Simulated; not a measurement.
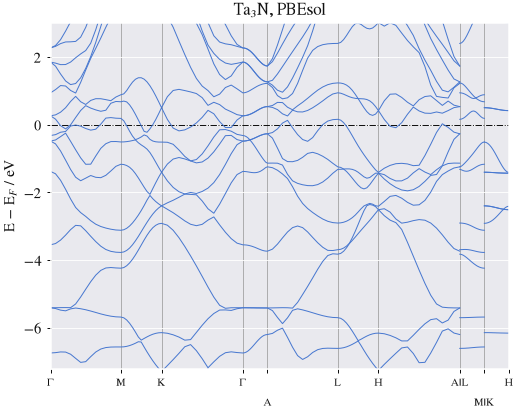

Band structure of Ta3N, space group P-3m1 (No. 164), 4 atoms in the cell (a = 3.032 Å, c = 7.524 Å (hexagonal axes)). Method: PBEsol, built-in PAW, no spin polarisation, no spin-orbit coupling, 10×10×4 k mesh, 420 eV cutoff, Fermi-Dirac smearing of 0.05 eV. Energies are counted from the Fermi level.

A metal: bands cross the Fermi level along this path. At Γ the nearest levels lie 0.32 eV below and 0.27 eV above the Fermi level.

Spin-orbit coupling is left out, which matters for Ta. The PAW data sets were made with another functional. The cell is at −8 GPa in this functional. The cell comes from a database of computed structures, and whether it is the stable form of this composition wasn't checked. Bands are joined in order of energy, so crossings between the computed points show as kinks or gaps.

Cost: a run of the PBEsol band structure behind this (4 atoms in its input) needed 12 s (wall time) on one thread of Intel Xeon at 2.3 GHz, with a peak memory of 0.41 GiB. The host was shared, and the program was a development build.
